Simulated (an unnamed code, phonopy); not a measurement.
## NaI: free energy at 300 K against volume, fitted and tested on a withheld row

System: NaI, 1 Na and 1 I in the cell, space group Fm-3m. From the study “How NaI (Fm-3m) expands on warming”.

Method: DFT LDA, scalar-relativistic, plane waves, PAW (unnamed code).

Computed values, one withheld:

```
volume (Å³/atom)  free energy at 300 K (meV/atom)
          30.669                             6.24
          31.131                                ?
          31.759                             3.71
          32.319                             4.02
          32.888                             5.28
          33.468                             7.44
```

Q: What free energy at 300 K should the row at volume = 31.131 Å³/atom hold? Fit a suitable law to the other rows.

**Law.** Energy against volume follows the Birch–Murnaghan form, which is a polynomial in the Eulerian strain: second order (which fixes B′ at 4), a parabola in t = (V/32.319)^(−2/3) − 1. In symbols, E = c0 + c1 t + c2 t², with free energy at 300 K in meV/atom.

**Fit.** Least squares on 5 rows gives c0 = 4.0104, c1 = -66.1724 and c2 = 3620.73.

```
volume (Å³/atom)          t  computed    fit  computed − fit
          30.669   0.035553      6.24  6.234           0.006
          31.759   0.011721      3.71  3.732          -0.022
          32.319          0      4.02  4.010           0.010
          32.888  -0.011568      5.28  5.260           0.020
          33.468  -0.023021      7.44  7.453          -0.013
```

The slope vanishes at t = 0.009138, so the minimum lies at V = 32.319 × (1 + t)^(−3/2) = 31.88 Å³/atom. There B = V d²E/dV² = (4/9)(1 + t)² (d²E/dt²) / V = 16.5 GPa.

**Prediction.** At volume = 31.131 Å³/atom, t = 0.025282, so the law predicts 4.652 meV/atom. The computed value is 4.62 meV/atom, 0.032 below the prediction. The row lies between fitted rows, so this is an interpolation. The miss is 2.1 times the rms residual of the fit, 0.015.

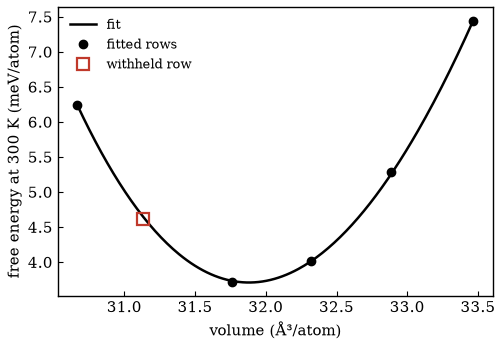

The rows, the fitted law and the withheld row.

Wall times in the study that this comes from, which may hold more runs than are used here (unnamed code, LDA, NaI, 2 atoms), all on 4 threads of Arm Neoverse V2, shared host:

| run | k-mesh | cutoff | q-mesh | runs | wall time |
| --- | --- | --- | --- | --- | --- |
| SCF | 6×6×6 | 420 eV | – | 1 | 0.93 s |
| cell relaxation | 6×6×6 | 420 eV | – | 2 | 1.4 to 2.5 s each |
| cell relaxation | 8×8×8 | 420 eV | – | 1 | 2.1 s |
| cell relaxation | 8×8×8 | 550 eV | – | 1 | 1.8 s |
| DFPT phonons and thermal expansion | 8×8×8 | 550 eV | 4×4×4 | 1 | 21 min |
| DFPT phonons and thermal expansion | 12×12×12 | 487.2 eV | 4×4×4 | 1 | 51 min |

[Logs are printed without paths, hosts, clocks, repeated set-up lines and the standing remarks that a program may print on its own settings, such as how far it seeks lower states.]

[Hosts, paths, dates, database ids (printed as entryN), source tags and the programs' standing remarks are cut or masked in the printed files.]

[A step with changed settings may run another functional than the one named; its input shows which.]
